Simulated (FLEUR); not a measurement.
# Energy of AlCo along an even scaling of the cell

System: AlCo (Pm-3m, 2 atoms in the cell).
Method: Kohn-Sham DFT of a periodic cell, LDA, all-electron, spin-polarised (FLEUR MaX-R8.1 (later development tree)).

The 5 runs differ only in the geometry, by an even scaling of the cell at fixed fractional positions. The structure derives from a Materials Project entry.

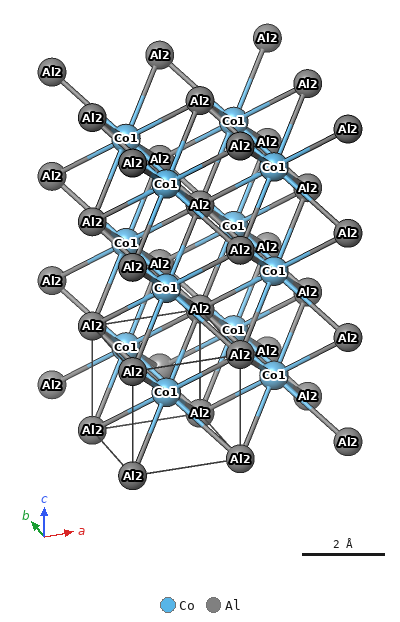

Figure 1. The structure of run 3 (ball-and-stick view of the cell of the calculation, repeated 2 × 2 × 3, seen at an oblique angle; atoms are numbered from 1 in the order of the input). An atom can appear more than once, as a periodic image.

### Input of run 3
```
<?xml version="1.0" encoding="UTF-8" standalone="no"?>
<fleurInput fleurInputVersion="0.39">
   <comment>
      AlCo                                                                                                
   </comment>
   <calculationSetup>
      <cutoffs Kmax="5.05" Gmax="15.7" GmaxXC="15.7" numbands="0"/>
      <scfLoop itmax="60" minDistance="0.00001" maxIterBroyd="15" imix="Anderson" alpha="0.05" precondParam="0.0" spinf="2.0" sdNocoIR="T"/>
      <coreElectrons ctail="T" frcor="F" kcrel="0" coretail_lmax="0"/>
      <xcFunctional name="vwn" relativisticCorrections="F"/>
      <magnetism jspins="2"/>
      <soc l_soc="F" theta="0.0" phi="0.0" spav="F"/>
      <expertModes spex="0" secvar="F"/>
      <geometryOptimization l_f="F" forcealpha="1.0" forcemix="BFGS" epsdisp="0.00001" epsforce="0.00001"/>
      <ldaU l_linMix="F" mixParam="0.05" spinf="1.0"/>
   </calculationSetup>
   <cell>
      <bzIntegration valenceElectrons="28.0" mode="hist" fermiSmearingEnergy="0.00183747">
         <kPointListSelection listName="default-1"/>
         <!-- k-points included here -->
         <xi:include xmlns:xi="http://www.w3.org/2001/XInclude" href="kpts.xml"> </xi:include>
      </bzIntegration>
      <!-- symmetry operations included here -->
      <xi:include xmlns:xi="http://www.w3.org/2001/XInclude" href="sym.xml"> </xi:include>
      <bulkLattice scale="1.0000000000">
         <bravaisMatrix>
            <row-1>    5.3278999017180997     0.0000000000000000     0.0000000000000000</row-1>
            <row-2>    0.0000000000000000     5.3278999017180997     0.0000000000000000</row-2>
            <row-3>    0.0000000000000000     0.0000000000000000     5.3278999017180997</row-3>
         </bravaisMatrix>
      </bulkLattice>
   </cell>
   <atomSpecies>
      <species name="Cobalt (Co2.001" element="Co" atomicNumber="27">
         <mtSphere radius="2.2" gridPoints="751" logIncrement="0.016"/>
         <atomicCutoffs lmax="9" lnonsphr="9"/>
         <electronConfig flipSpins="F">
            <coreConfig>(1s1/2) (2s1/2) (2p1/2) (2p3/2)</coreConfig>
            <valenceConfig>(3s1/2) (3p1/2) (3p3/2) (4s1/2) (3d3/2) (3d5/2)</valenceConfig>
            <stateOccupation state="(3d3/2)" spinUp="1.5005" spinDown="1.2995"/>
            <stateOccupation state="(3d5/2)" spinUp="3.0" spinDown="1.2"/>
         </electronConfig>
         <energyParameters s="4" p="4" d="3" f="4"/>
         <lo type="SCLO" l="0" n="3" eDeriv="0"/>
         <lo type="SCLO" l="1" n="3" eDeriv="0"/>
         <lo type="SCLO" l="1" n="3" eDeriv="1"/>
         <lo type="SCLO" l="2" n="3" eDeriv="2"/>
         <lo type="SCLO" l="3" n="4" eDeriv="2"/>
      </species>
      <species name="Aluminum (Al)" element="Al" atomicNumber="13">
         <mtSphere radius="1.94" gridPoints="661" logIncrement="0.017"/>
         <atomicCutoffs lmax="8" lnonsphr="8"/>
         <electronConfig flipSpins="F">
            <coreConfig>(1s1/2)</coreConfig>
            <valenceConfig>(2s1/2) (2p1/2) (2p3/2) (3s1/2) (3p1/2) (3p3/2)</valenceConfig>
            <stateOccupation state="(3p1/2)" spinUp="0.166667" spinDown="0.166667"/>
            <stateOccupation state="(3p3/2)" spinUp="0.333333" spinDown="0.333333"/>
         </electronConfig>
         <energyParameters s="3" p="3" d="3" f="4"/>
         <lo type="SCLO" l="0" n="2" eDeriv="0"/>
         <lo type="SCLO" l="1" n="2" eDeriv="0"/>
         <lo type="SCLO" l="2" n="3" eDeriv="2"/>
         <lo type="SCLO" l="3" n="4" eDeriv="2"/>
      </species>
   </atomSpecies>
   <atomGroups>
      <atomGroup species="Cobalt (Co2.001">
         <relPos label="                   1">1.000/2.000 1.000/2.000 1.000/2.000</relPos>
         <force calculate="T" relaxXYZ="TTT"/>
      </atomGroup>
      <atomGroup species="Aluminum (Al)">
         <relPos label="                   2">.0000000000 .0000000000 .0000000000</relPos>
         <force calculate="T" relaxXYZ="TTT"/>
      </atomGroup>
   </atomGroups>
   <output dos="F" band="F" slice="F">
      <checks vchk="F" cdinf="F"/>
      <bandDOS minEnergy="-.5*Htr" maxEnergy="0.5*Htr" sigma="0.015" storeEVData="T"/>
      <vacuumDOS vacdos="F" integ="F" star="F" nstars="0" locx1="0.0" locy1="0.0" locx2="0.0" locy2="0.0" nstm="0" tworkf="0.0"/>
      <unfoldingBand unfoldBand="F" supercellX="1" supercellY="1" supercellZ="1"/>
      <plotting iplot="0" polar="F">
         <plot TwoD="T" vec1="  1.0  0.0  0.0" vec2="  0.0  1.0  0.0" vec3="  0.0  0.0  1.0" zero="  0.0  0.0  0.0" file="plot"/>
      </plotting>
      <chargeDensitySlicing numkpt="0" minEigenval="0.0" maxEigenval="0.0" nnne="0" pallst="F"/>
      <specialOutput eonly="F"/>
      <moessbauerParams electricFieldGradient="T" isomerShift="T" coreHyperfine="T" valenceHyperfine="T"/>
      <magneticCircularDichroism mcd="F" energyLo="-10.0" energyUp="0.0"/>
   </output>
  <!-- We include the file relax.xml here to enable relaxations (see documentation) -->
  <xi:include xmlns:xi="http://www.w3.org/2001/XInclude" href="relax.xml"> <xi:fallback/> </xi:include>
</fleurInput>
```

Command:
```bash
inpgen -f crystal.txt -profile fastHighL; fleur_MPI
```

Lattice vectors (Å) and fractional positions of run 3:
```
   2.819403    0.000000    0.000000
   0.000000    2.819403    0.000000
   0.000000    0.000000    2.819403
Co  0.500000  0.500000  0.500000
Al  0.000000  0.000000  0.000000
```

Run 2 has the same physical settings and fractional positions; its lattice vectors (Å) are:
```
   2.781298    0.000000    0.000000
   0.000000    2.781298    0.000000
   0.000000    0.000000    2.781298
```

### Results, with one run withheld

| run | volume per atom (Å³) | free energy per atom, from the lowest run given (meV) |
| --- | --- | --- |
| 1 | 10.533 | 2.08 |
| 2 | 10.758 | ? |
| 3 | 11.206 | 0.00 |
| 4 | 11.654 | 25.38 |
| 5 | 11.878 | 44.49 |

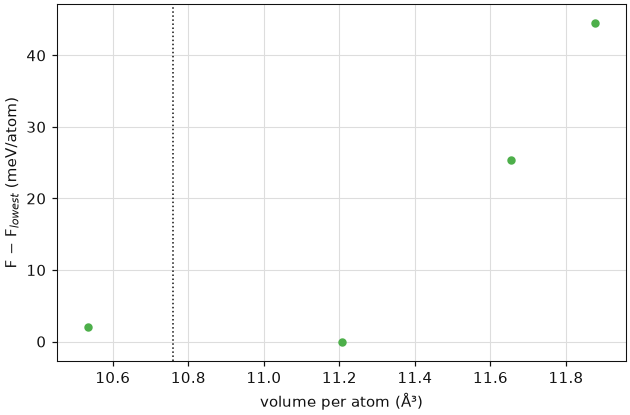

Figure 2. Free energy per atom of the runs given; the dotted line marks run 2.

Fit the runs given and predict run 2.

A quadratic polynomial in V^(−2/3) (the Birch–Murnaghan form), fitted to the 4 runs given, misses them by at most 0.03 meV per atom. With x = V^(−2/3) − 0.19861 Å⁻², it reads F = 3.6727 − 3782.8 x + 3.8041e+05 x² (meV per atom). At run 2 it gives −4.73 meV per atom, and the run itself gives −4.76. The fit has its minimum at 10.887 Å³ per atom, where V d²F/dV² gives 206 GPa: the bulk modulus at this level, since symmetry fixes the shape and the positions.

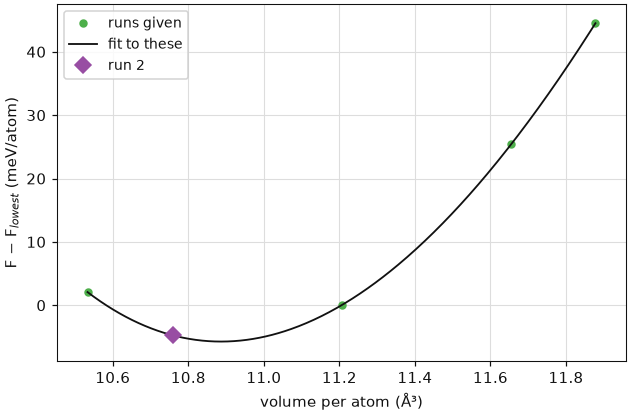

Figure 3. The fit and the withheld run.

### Output (run 2)
```
Welcome to FLEUR        (www.flapw.de)
      MaX-Release 8.1          (www.max-centre.eu)

 ========== k-point set info ==========
 Selected k-point list: default-1
 k-point list type: mesh
 9 x 9 x 9
 Number of k points: 35

 ------------Calculation Setup---------------------------
 Number of MPI-tasks      :            1
 Number of PE/node        :            1
 Number of OMP-threads    :            1
 Most efficient MPI parallelization for:
           1           5           7          35
 Additional eigenvalue parallelization possible
 Number of basis functions:          392
 Approximate size of matrices (H+S) per k-point:         0.002 GB
 --------------------------------------------------------

 Iteration:     1   Distance:      32.64967563 me/bohr^3

 Iteration:     2   Distance:      31.04781645 me/bohr^3

 Iteration:     3   Distance:      24.74681113 me/bohr^3

 Iteration:     4   Distance:       9.73395871 me/bohr^3

 Iteration:     5   Distance:       9.19924486 me/bohr^3

 Iteration:     6   Distance:       8.60766265 me/bohr^3

 Iteration:     7   Distance:       5.29231102 me/bohr^3

 Iteration:     8   Distance:       5.08242065 me/bohr^3

 Iteration:     9   Distance:       1.62022565 me/bohr^3

 Iteration:    10   Distance:       3.20551672 me/bohr^3

 Iteration:    11   Distance:       0.56114630 me/bohr^3

 Iteration:    12   Distance:       0.38831001 me/bohr^3

 Iteration:    13   Distance:       0.08382410 me/bohr^3

 Iteration:    14   Distance:       0.09540733 me/bohr^3

 Iteration:    15   Distance:       0.00870157 me/bohr^3

 Iteration:    16   Distance:       0.00848229 me/bohr^3

 Iteration:    17   Distance:       0.00772311 me/bohr^3

 Iteration:    18   Distance:       0.00167688 me/bohr^3

 Iteration:    19   Distance:       0.00052884 me/bohr^3

 Iteration:    20   Distance:       0.00009614 me/bohr^3

 Iteration:    21   Distance:       0.00011847 me/bohr^3

 Iteration:    22   Distance:       0.00001443 me/bohr^3

 Iteration:    23   Distance:       0.00000233 me/bohr^3

 ********************************************************************
 Run finished successfully
 Stop message:
   all done
 ********************************************************************
```

Timing: 5 timed runs behind this (LDA equation of state; inputs of 2 atoms) took 2.6 to 3.3 min of wall time each (median 3.1 min), on one thread of Intel Xeon at 2.5 GHz (Skylake/Cascade Lake). The hosts were shared with other jobs, which can slow a run.
